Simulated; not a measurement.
# Formation energy and levels of the complex V_Ga-H1 in GaP (F-43m)

Aim: at which Fermi levels does V_Ga-H1 in GaP (F-43m) change its charge? The model is a cell of 64 host atoms with 1 Ga taken out and 1 H put in.

Calculated with an electronic-structure code; place-levels on PBE runs: charge-transition levels and formation energies with image-charge correction and potential alignment at the atomic sites.

### 1. The starting structure

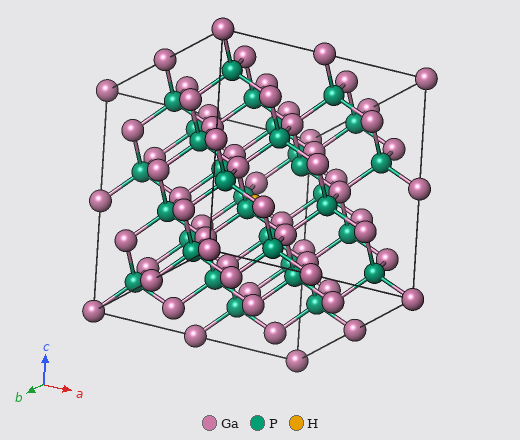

The starting structure, seen from a free direction (gallium pink, phosphorus teal, hydrogen orange). Bonds to atoms that aren't drawn are left out. Some periodic images of atoms are drawn too.

The cell holds 64 atoms: 31 Ga, 32 P and 1 H. Its edges and angles: a = 11.012 Å, b = 11.012 Å, c = 11.012 Å, α = 90.0°, β = 90.0°, γ = 90.0°. It derives from GaP (space group F-43m). Nearest the centre at fractional (0.500, 0.500, 0.500): H64 at 0.94 Å, P31 at 2.38 Å, P46 at 2.38 Å, P53 at 2.38 Å, P8 at 2.38 Å, Ga34 at 3.89 Å, Ga12 at 3.89 Å, Ga19 at 3.89 Å.

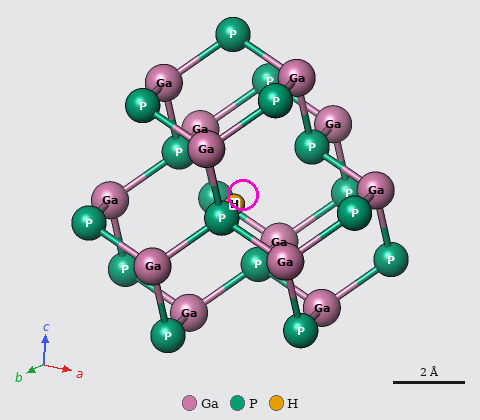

The atoms within 5 Å of the centre. A ring marks the centre wherever it is empty.

The host's dielectric constants go in as inputs: 10.63 for the electrons alone, 12.86 with the ions, from a response run on this crystal (DFPT, PBE) at that run's own cell.

The cell's shortest repeat is 11.0 Å.

### 2. What was run first

A transition level is the Fermi level at which two charge states cost the same, so each charge needs its own total energy, at its own relaxed structure.

Random displacements of about 0.05 Å break the site symmetry at the start, so that the relaxation can reach a distorted minimum if there is one. Forces are taken at the zone centre alone. The cell holds 2 electrons more than the neutral one, with a uniform background that keeps it neutral on the whole.

The sampling was tested on the host first: at the k-points planned (1x1x1 Gamma-centred) its energy lies 0.076 eV an atom from the dense-mesh value, so the final energies take a denser sampling.

One of the inputs; charge, spin and start change from state to state.

qm2.relax_smeared/input.yaml

```yaml
crystal:
  lattice:
    - [11.01196805, 0.0, 0.0]
    - [0.0, 0.0, -11.01196805]
    - [0.0, 11.01196805, 0.0]
  atoms:
    - { symbol: Ga, position: [0.0, 0.0, 0.0] }
    - { symbol: Ga, position: [0.0, 0.25, 0.25] }
[... 5 atom lines left out ...]
    - { symbol: P, position: [0.375, 0.375, 0.375] }
[... 3 atom lines left out ...]
    - { symbol: Ga, position: [0.25, 0.25, 0.5] }
[... 3 atom lines left out ...]
    - { symbol: P, position: [0.375, 0.375, 0.875] }
[... 2 atom lines left out ...]
    - { symbol: Ga, position: [0.25, 0.5, 0.25] }
[... 7 atom lines left out ...]
    - { symbol: Ga, position: [0.25, 0.5, 0.75] }
    - { symbol: Ga, position: [0.25, 0.75, 0.5] }
[... 2 atom lines left out ...]
    - { symbol: P, position: [0.375, 0.625, 0.625] }
[... 2 atom lines left out ...]
    - { symbol: Ga, position: [0.5, 0.25, 0.25] }
[... 5 atom lines left out ...]
    - { symbol: P, position: [0.875, 0.375, 0.375] }
[... 1 atom line left out ...]
    - { symbol: Ga, position: [0.5, 0.25, 0.75] }
[... 1 atom line left out ...]
    - { symbol: Ga, position: [0.75, 0.25, 0.5] }
[... 1 atom line left out ...]
    - { symbol: P, position: [0.625, 0.375, 0.625] }
[... 3 atom lines left out ...]
    - { symbol: Ga, position: [0.5, 0.75, 0.25] }
    - { symbol: Ga, position: [0.75, 0.5, 0.25] }
[... 1 atom line left out ...]
    - { symbol: P, position: [0.625, 0.625, 0.375] }
[... 3 atom lines left out ...]
    - { symbol: Ga, position: [0.5, 0.75, 0.75] }
    - { symbol: Ga, position: [0.75, 0.5, 0.75] }
    - { symbol: Ga, position: [0.75, 0.75, 0.5] }
[... 2 atom lines left out ...]
    - { symbol: P, position: [0.875, 0.625, 0.625] }
[... 1 atom line left out ...]
    - { symbol: H, position: [0.450904, 0.450904, 0.450904] }
  host:
    repeats: [2, 2, 2]
    atoms:
      - { symbol: Ga, position: [0.0, 0.0, 0.0] }
      - { symbol: Ga, position: [0.0, 0.5, 0.5] }
      # ... 6 more atoms of the perfect host
total_charge: -2
basis:
  ecutwfc: 420
  xc_grid: 2
hamiltonian:
  xc: pbe
kpoints:
  mp_grid: { grid: [1, 1, 1] }
scf:
  occupations: { method: fermi_dirac, width: 0.01 }
  max_iter: 80
output:
  forces: true
  charged_corrections:
    epsilon: 10.63
    static_epsilon: 12.86
    defect_position: [0.5, 0.5, 0.5]
relax:
  f_tol: 0.01
  max_steps: 80
  random_displacement: { amplitude: 0.05, seed: 4443 }
checkpoint:
  write: "../qm2.relax_smeared.run"
  compress: false
  write_wavefunctions: true
  write_every: 100000
```

Started as:

```
dft run input.yaml --threads 4 --pin off --max-ram 7536MiB --backend cpu --events-out ev --progress --plain --runs-dir out
```

The relaxed structure is kept and the sampling changed to a 2×2×2 shifted mesh.

The run of this state that the levels use, under PBE:

qm2.point/input.yaml

```yaml
crystal:
  checkpoint: "../qm2.relax_smeared.run"
  host: checkpoint
total_charge: -2
basis:
  ecutwfc: 420
  xc_grid: 2
hamiltonian:
  xc: pbe
kpoints:
  mp_grid: { grid: [2, 2, 2], shift: [0.5, 0.5, 0.5] }
scf:
  occupations: { method: fermi_dirac, width: 0.01 }
  max_iter: 80
output:
  forces: true
  eigenvalues: true
  charged_corrections:
    epsilon: 10.63
    static_epsilon: 12.86
    defect_position: [0.5, 0.5, 0.5]
  eigenstates: { localisation: true }
  populations: true
checkpoint:
  read: "../qm2.relax_smeared.run"
  write: "../qm2.point.run"
  compress: false
  write_wavefunctions: false
  write_every: 100000
```

Relaxations under PBE at the zone centre alone; times on 4 threads of Arm Neoverse V1, shared host:

```
charge  moment (μB)  occupations    outcome  steps  largest displacement against the far atoms (Å)     time
    −2            0  fermi-dirac  converged      5                                            0.21     65 s
     0            0  fermi-dirac  converged      5                                            0.21    2 min
     0            2  fermi-dirac  converged      6                                            0.21  2.5 min
```

Single points under PBE at a 2×2×2 shifted mesh; times on 4 threads of Arm Neoverse V1, shared host:

| charge | moment (μB) | occupations | outcome | time |
| --- | --- | --- | --- | --- |
| −2 | 0 | fermi-dirac | converged | 3.1 min |
| 0 | 0 | fermi-dirac | converged | 4.5 min |
| 0 | 2 | fermi-dirac | converged | 7.6 min |

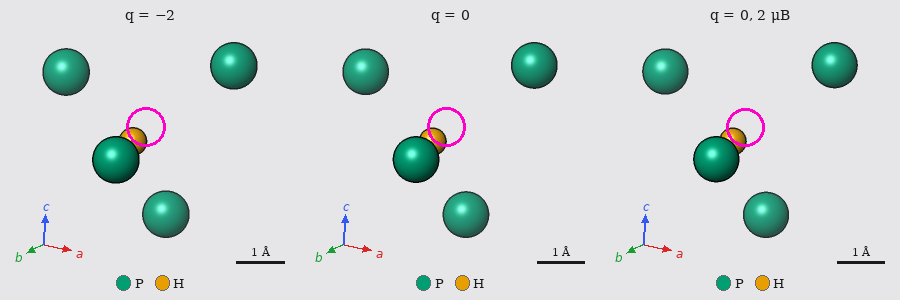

The structures near the centre after relaxation with PBE, by charge. A ring marks the centre wherever it is empty. Bonds to atoms that aren't drawn are left out.

Distances (Å) from the ideal centre to the nearest atoms after relaxation with PBE:

| charge | moment (μB) | 1. | 2. | 3. | 4. | 5. | 6. |
| --- | --- | --- | --- | --- | --- | --- | --- |
| −2 | 0 | H 1.15 | P 2.23 | P 2.23 | P 2.23 | P 2.57 | Ga 3.81 |
| 0 | 0 | H 1.14 | P 2.29 | P 2.29 | P 2.29 | P 2.56 | Ga 3.84 |
| 0 | 2 | H 1.15 | P 2.32 | P 2.32 | P 2.33 | P 2.56 | Ga 3.84 |

### 3. place-levels, PBE

A charged cell interacts with its images and the background, and its potential has another zero than the host's. place-levels removes the first by a point-charge model, screened by the static dielectric constant since the ions have relaxed around the charge, and the second by comparing potentials at atoms far from the defect.

The host is a run of the defect-free crystal in the same cutoffs, grids and k-points, so that basis and sampling errors cancel in part in the differences. Its band edges come from a run of the primitive cell that searches the zone for them. Chemical potentials are energies per atom of Ga (alpha-Ga (Cmce)) and H (H2 molecule), run with the same functional and cutoff.

levels.point.yaml

```yaml
host:
  run: host.point.run
  levels_from: { run: edges.point.run }
states: [qm2.point.run, q0.point.run, q0_M2.point.run]
geometry_from:
  qm2.point.run: qm2.relax_smeared.run
  q0.point.run: q0.relax_smeared.run
  q0_M2.point.run: q0_M2.relax_smeared.run
chemical_potentials:
  Ga:
    energy: -3783.019396
    dataset: "<sha256 of the dataset>"
  H:
    energy: -15.87217
    dataset: "<sha256 of the dataset>"
epsilon: 10.63
static_epsilon: 12.86
vertical:
  - { from: qm2.point.run, to: qm2.point_neutral.run }
```

Started as:

```
dft place-levels levels.point.yaml -- --threads 4 --pin off --max-ram 7536MiB
```

Numbers of over 12 decimals in the logs are rounded to 6 here.

Log:

```text
[... repeated set-up lines and file paths are left out, and long positions are rounded to six places ...]
(0/-2) 0.368 eV above the valence edge, 1.211 eV under the conduction edge
formation energy of charge 0: +3.327 eV with the Fermi level at the valence edge
formation energy of charge -2: +4.063 eV with the Fermi level at the valence edge
vertical -2 to 0: no energy, since no alignment is typed
  the change from vertical[0].from (qm2.point.run) to vertical[0].to (qm2.point_neutral.run): by its potential at epsilon 10.63 it stands at 0.588 0.587 0.588, with an rms radius of about 5.2 Å (3.0 3.0 3.0 Å across the planes of the cell's vectors); [...]
  edges by pbe of host.levels_from (edges.point.run), its mesh sampled to repeats of 35.04 Å (the valence edge +0.218 eV and the conduction edge -0.130 eV from those of the host's own run), gap 1.579 eV; the host is sampled to repeats of 31.15 Å
  the defect's cells are sampled to repeats of 31.15 Å, like sampling
  charge 0: +0.000 eV for its dipole among its images, +0.001 omitted
  states[1] (q0.point.run): levels filled in part (TS 0.012 eV): its energy is of no whole electron's
  charge -2: -141481.2312 eV with its correction of +0.887 eV, at epsilon 12.86, aligned at sites: -0.1549 eV, mean over 35 atomic sites at or beyond 5.51 Å from the defect at [0.5000, 0.5000, 0.5000], with -0.000000 for the charge's moments and without [...]
  charge 0: states[2] (q0_M2.point.run) stands 0.119 eV higher, with a moment of 2.00 μB against 0.00
  of states[1] (q0.point.run): its displacements don't fall off away from the defect: farther atoms stand 0.011 Å off the host's places. [...]
  of states[0] (qm2.point.run): it parts from the run at its places by a charge that spreads by about 3 Å along one vector (1.9 Å or more is wide), by its potential at epsilon 10.63, taken for that of held ions (one typed too small widens it), where the cell [...]
  of states[2] (q0_M2.point.run): its moments are held at its close (magnetization.spin_locking), by a field of 0.033 eV a Bohr magneton, and its energy and levels are of the state that this holds: a run that lets them go can end lower
  of vertical[0].from (qm2.point.run): its displacements don't fall off away from the defect: farther atoms stand 0.013 Å off the host's places. [...]
  vertical[0].to (qm2.point_neutral.run): levels filled in part (TS 0.013 eV): its energy is of no whole electron's
  of vertical[0].to (qm2.point_neutral.run): its displacements don't fall off away from the defect: farther atoms stand 0.013 Å off the host's places. [...]
```

It took 0.31 s on 4 threads of Arm Neoverse V1, shared host.

Levels between the charges placed, in eV above the valence top:

```
     gap (eV)  (0/−2)
PBE      1.58    0.37
```

Corrections by state:

| charge | moment (μB) | image terms and alignment (eV) | band filling (eV) | ε used | over the lowest of its charge, as the program ranks them, band filling apart (eV) |
| --- | --- | --- | --- | --- | --- |
| 0 | 0.0 | 0.000 | - | - | 0.000 |
| −2 | 0.0 | 0.887 | - | 12.86 | 0.000 |
| 0 | 2.0 | 0.002 | - | - | 0.119 |

The charged structures listed were also run neutral, and place-levels reads from each pair, by the potential or the spins, how wide the charge is by which they differ; that can be the carrier of either run.

| charge | rms radius (Å) | spread where it is widest against the cell (Å) | wide from (Å) | reading |
| --- | --- | --- | --- | --- |
| −2 | 5.2 | 2.99 | 1.91 | wide |

The neutral runs of these pairs need not share the spin of the lowest neutral state, and very wide values only mean spread over the cell.

From the program's caveats on the states, each cut to its opening words:

- charge 0: its displacements don't fall off away from the defect: farther atoms stand 0.011 Å off the host's places
- charge −2: it parts from the run at its places by a charge that spreads by about 3 Å along one vector (1.9 Å or more is wide), by its potential at epsilon 10.63, taken [...]
- charge −2: its displacements don't fall off away from the defect: farther atoms stand 0.013 Å off the host's places
- charge 0 (2 μB): its moments are held at its close (magnetization.spin_locking), by a field of 0.033 eV a Bohr magneton, and its energy and levels are of the state that this [...]

The host's formation energy from the elements is -0.432 eV per atom; it sets how far the chemical potentials can move.

Limit set by the element alone; other compounds of these elements are not counted. Chemical potentials from the elements' reference states: Ga 0.00 eV, P -0.86 eV, H 0.00 eV. Formation energy by charge state (Ga-rich; gap 1.58 eV):

```csv
charge,at valence top (eV),at conduction bottom (eV),correction included (eV)
0,3.33,3.33,0.00
−2,4.06,0.90,0.89
```

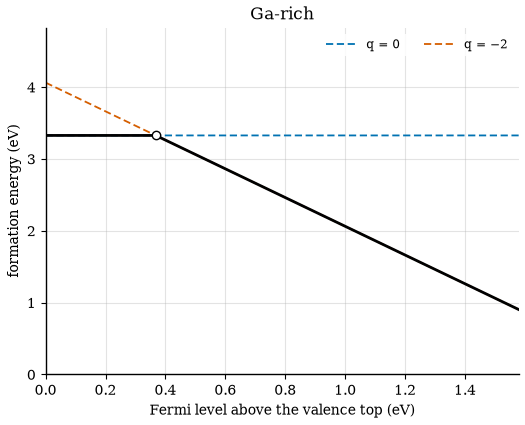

Formation energy against Fermi level; the thick line follows the lowest charge state and circles mark the transition levels.

Limit set by the element alone; other compounds of these elements are not counted. Chemical potentials from the elements' reference states: P 0.00 eV, Ga -0.86 eV, H 0.00 eV. Formation energies (P-rich), with the Fermi level at the valence top and at the conduction bottom (gap 1.58 eV):

```csv
charge,at valence top (eV),at conduction bottom (eV),correction included (eV)
0,2.46,2.46,0.00
−2,3.20,0.04,0.89
```

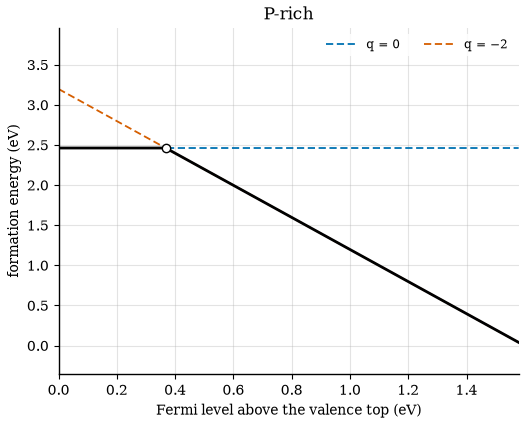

Formation energy against Fermi level; the thick line follows the lowest charge state and circles mark the transition levels.

### 4. What a wrong or other choice does

In this try the input is made faulty on purpose, to show what that does.

A choice is tested by changing it alone.

levels.try0.yaml is levels.point.yaml with these lines changed:

```diff
-static_epsilon: 12.86
+static_epsilon: 10.63
```

Started as:

```
dft place-levels levels.try0.yaml -- --threads 4 --pin off --max-ram 7536MiB
```

Log:

```text
(0/-2) 0.407 eV above the valence edge, 1.172 eV under the conduction edge
formation energy of charge 0: +3.327 eV with the Fermi level at the valence edge
formation energy of charge -2: +4.141 eV with the Fermi level at the valence edge
vertical -2 to 0: no energy, since no alignment is typed
[...]
[... the lines on each state left out ...]
```

Elapsed: 0.3 s, on 4 threads of Arm Neoverse V1, shared host.

The change: the electronic dielectric constant for relaxed ions.

Levels in eV above the valence top; the changed ones are not the defect's:

```
           gap (eV)  (0/−2)
  changed      1.58    0.41
as set up      1.58    0.37
```

The largest shift is 0.04 eV.

### 5. What came out

| Property | Result |
| --- | --- |
| gap of the host | 1.58 eV (PBE) |
| level (0/minus 2) | 0.37 eV above the valence top |
| lowest of the charges placed, just above the valence top (0.02 eV) | 0 |
| lowest of the charges placed, just below the conduction bottom (0.02 eV) | −2 |
| lowest formation energy at mid-gap of the charges run, Ga-rich | 2.48 eV |
| lowest formation energy at mid-gap of the charges run, P-rich | 1.62 eV |

Of the charges placed (−2 and 0), the lowest changes at 0.37 eV (0/−2) above the valence top, in a gap of 1.58 eV. (0/−2) lies nearer to a band edge than the share of the finite-size correction in it (0.44 eV), and that correction holds for a localised charge alone. Charge −1 is missing from the list. Charges above 0 and below −2 were not placed, so these runs say nothing of levels that involve them. States placed: 0 at 0 μB and 2 μB; −2 at 0 μB. Other spin states or structures, where not listed, weren't placed. H is taken at its element; compounds, which aren't counted here, bound the chemical potentials and would shift these formation energies. Limits: PBE makes the gap too small and tends to spread out bound carriers; force components of up to 0.15 eV/Å remain in a run at the final settings.

[Logs are printed without paths, hosts, clocks, repeated set-up lines and the standing remarks that a program may print on its own settings, such as how far it seeks lower states.]

[Hosts, paths, dates, database ids (printed as entryN), source tags and the programs' standing remarks are cut or masked in the printed files.]

[Where a table of states has a column of steps, it counts the stored structures, which are thinned; the runs took as many ionic steps or more.]

[A defect's name tells the site on which it was built; relaxed atoms can leave that site.]

[For some hosts the program warned that the k-mesh of the response run may be too coarse for force constants and the static dielectric constant; such warnings are not shown here.]
